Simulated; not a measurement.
# Na: 5 runs along one coordinate

System: Na (I4/mmm, 1 atom in the cell).
Method: DFT PBEsol, scalar-relativistic, plane waves, PAW, no spin polarisation.

The 5 runs differ only in the geometry, by a strain of the cell at fixed fractional positions. Against run 3, the strain is εxx = η and εyy = η. The structure derives from an entry of the Crystallography Open Database.

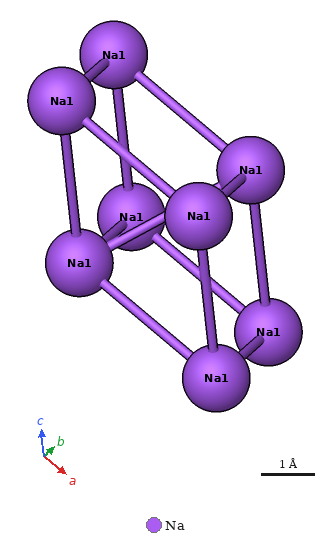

Figure 1. The structure of run 3 (ball-and-stick view of the cell of the calculation, seen slightly off an axis; atoms are numbered from 1 in the order of the input). An atom can appear more than once, as a periodic image.

### Input of run 3
```yaml
crystal:
  lattice:
    - [-2.1175, 2.1175, 2.1492625]
    - [2.1175, -2.1175, 2.1492625]
    - [2.1175, 2.1175, -2.1492625]
  atoms:
    - { symbol: Na, position: [0.0, 0.0, 0.0] }
basis:
  ecutwfc: 420
kpoints:
  mp_grid: { grid: [16, 16, 16] }
hamiltonian:
  xc: pbesol
scf:
  occupations: { method: gaussian, width: 0.15 }
output:
  forces: true
  stress: true
  eigenvalues: true
```

Command:
```bash
dft run input.yaml --threads 1 --pin off --max-ram 2560MiB --backend cpu --events-out ev --progress --plain --runs-dir out
```

Run 4 differs from it as follows:
```diff
-    - [-2.1175, 2.1175, 2.1492625]
-    - [2.1175, -2.1175, 2.1492625]
-    - [2.1175, 2.1175, -2.1492625]
+    - [-2.1492625, 2.1492625, 2.1492625]
+    - [2.1492625, -2.1492625, 2.1492625]
+    - [2.1492625, 2.1492625, -2.1492625]
```

### Results, with one run withheld

| run | strain parameter η (%) | free energy per atom, from the lowest run given (meV) | pressure (GPa) |
| --- | --- | --- | --- |
| 1 | −3.0000 | 0.00 | 0.00 |
| 2 | −1.5000 | 0.72 | −0.23 |
| 3 | 0.0000 | 3.01 | −0.43 |
| 4 | 1.5000 | ? | ? |
| 5 | 3.0000 | 11.81 | −0.76 |

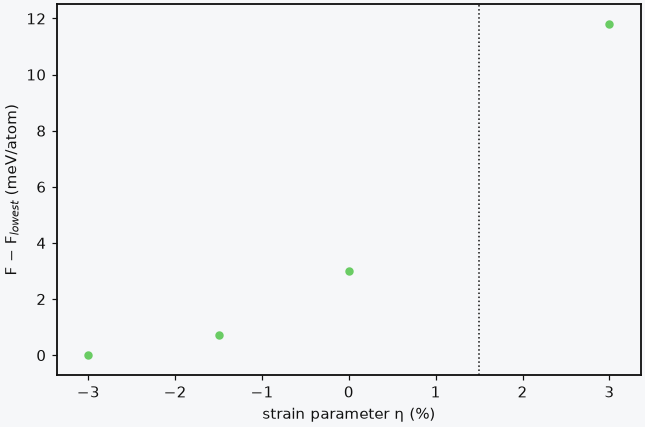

Figure 2. Free energy per atom of the runs given; the dotted line marks run 4.

Estimate the energy of run 4 from the others.

A quadratic polynomial in the coordinate, fitted to the 4 runs given, misses them by at most 0.04 meV per atom. With x = η + 0.3750, it reads F = 2.2896 + 1.7282 x + 0.32414 x² (meV per atom). At run 4 it gives 6.67 meV per atom, and the run itself gives 6.75. The fit has no minimum inside this range.

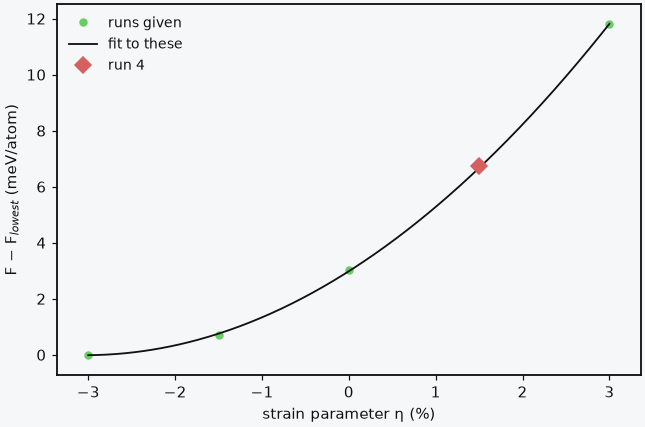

Figure 3. The fit and the withheld run.

### Output, shortened to warnings, some set-up lines, iterations and results (run 4)
```
Basis set: ecut = 420 eV, 767 PW (Γ), exchange–correlation on 50×50×50 points (8 copies of the dense FFT grid, shifted against one another)
Symmetry: 48 space group operations
k-points: 145 of 4096
Initial density: superposition of atomic densities (neutral atoms: chi_scale 0, normalization atom), corrected by the library's trained network
[...]
SCF iter   1: F=—  HF=-1475.865859 eV  |F-HF|=—  |Δ(HF+E_count)|=         —  Δρ=1.52e-3  dr2=4.07e-4  ethr=1.77e-3  ⟨swp⟩=4.9  Hψ=8130  notcnv=0
SCF iter   2: F=—  HF=-1475.865376 eV  |F-HF|=—  |Δ(HF+E_count)|=   4.84e-4  Δρ=5.41e-4  dr2=7.22e-5  ethr=4.52e-6  ⟨swp⟩=2.1  Hψ=2940  notcnv=0
SCF iter   3: F=—  HF=-1475.865379 eV  |F-HF|=—  |Δ(HF+E_count)|=   3.69e-6  Δρ=1.40e-4  dr2=9.21e-6  ethr=8.02e-7  ⟨swp⟩=2.1  Hψ=1859  notcnv=0  defer=1
SCF iter   4: F=—  HF=-1475.865384 eV  |F-HF|=—  |Δ(HF+E_count)|=   5.13e-6  Δρ=1.58e-4  dr2=3.94e-6  ethr=1.02e-7  ⟨swp⟩=2.0  Hψ=1837  notcnv=0
SCF iter   5: F=-1475.865380 eV  HF=-1475.865380 eV  |F-HF|=4.19e-8  |Δ(HF+E_count)|=   3.98e-6  Δρ=1.12e-5  dr2=9.01e-8  ethr=4.37e-8  ⟨swp⟩=2.0  Hψ=1837  notcnv=0  defer=2
SCF iter   6: F=-1475.865380 eV  HF=-1475.865380 eV  |F-HF|=7.46e-9  |Δ(HF+E_count)|=   2.05e-8  Δρ=8.02e-6  dr2=1.52e-8  ethr=1.00e-9  ⟨swp⟩=4.0  Hψ=5260  notcnv=0
SCF 1 converged in 6 iterations: F = -1475.865380 eV  dr2 = 1.52e-8
SCF converged after 6 iterations
Free energy (F): -1475.865380 eV
Harris-Foulkes:  -1475.865380 eV  (|F-HF|=7.46e-9)
Internal energy: -1475.860072 eV  (E = F + TS)
E sigma→0 (E₀):  -1475.862726 eV
Entropy (-TS):   -0.005309 eV (-5.309 meV/atom)
Fermi energy:    1.435274 eV
--- Per-component energies (eV) ---
  E_band       = -243.031270
  E_kinetic    = 120.008023
  E_local      = -1462.763760  (includes V_loc(G=0)·N_el)
  E_nonlocal   = 115.813090
  E_hartree    = 535.751976
  E_xc         = -37.525880
  E_vxc        = -48.497683  (∫ρ·V_xc dr)
  E_paw        = -253.459371  (= ΣΔE_a)
  E_vpaw       = -39.094753  (= ΣTr[D̂ρ^β])
  E_aug_tail   = -0.000016  (compensation charges beyond the density's cutoff)
  E_ewald      = -493.738828
  E_core_change = 0.054694  (= ΣΔE_core)
  E_smearing   = -0.005309  (= −TS)
  E_closure    = -0.000000  (closes the sum)
  Σ components = -1475.865380   (vs F -1475.865380, Δ=0.00e0)
--- Forces (eV/Å), atoms counted from 1 ---
  atom   1  Na    -0.00000000    -0.00000000    -0.00000000
  max |Σ_I F_I| component: 4.83e-32 eV/Å
--- Stress (GPa, compression-positive) ---
       -0.603068       0.000000       0.000000
        0.000000      -0.603068       0.000000
        0.000000      -0.000000      -0.603068
  P = ⅓ Tr σ = -0.6031 GPa (-6.031 kbar)
```

Time and hardware: 5 timed runs behind this (PBEsol single point) took 2.1 to 4.6 s of wall time each (median 4 s), on one thread of Arm Neoverse V2. The hosts were shared, so the times are rough. The program was a development build.
